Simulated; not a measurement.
# Light absorbed by a sheet of MgHClO

A sheet of MgHClO, a = 3.417 Å in the plane. Its cell was built from a single layer of CdHClO, with all Cd replaced by Mg. The program computed the response with LDA, from independent transitions between the bands, on a mesh of 18 × 18 × 1 k-points, with Gaussian lines of 0.17 eV full width. The curve is for a free sheet in a vacuum, with light falling on it at a right angle.

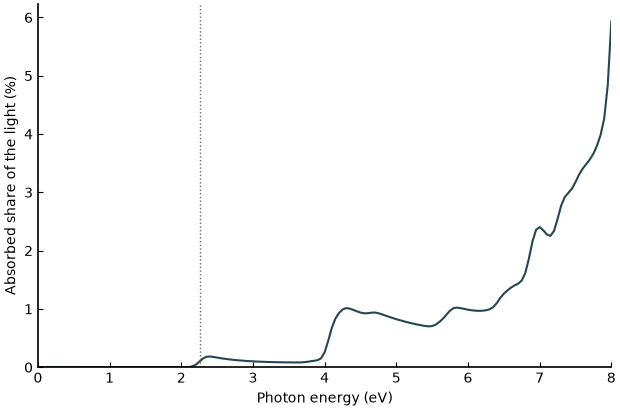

The dotted line marks the smallest vertical gap on the mesh, 2.26 eV. In the range drawn absorption is largest at the end of the plot, with 5.9 %. The first maximum lies at 2.4 eV with 0.2 %. At 3 eV it absorbs 0.1 %.

The attraction between electron and hole, which binds excitons especially strongly in sheets, is left out. Local fields are left out too. LDA as a rule gives too small a gap, which the missing attraction, strong in sheets, offsets in part. Whether the sheet is stable in this form isn't tested.

Measured cost: 48 s on 4 threads of Arm Neoverse V2, shared host (SCF and optical response, LDA, MgHClO, 4 atoms, k-mesh 9×9×1, cutoff 420 eV, dense mesh 18×18×1).
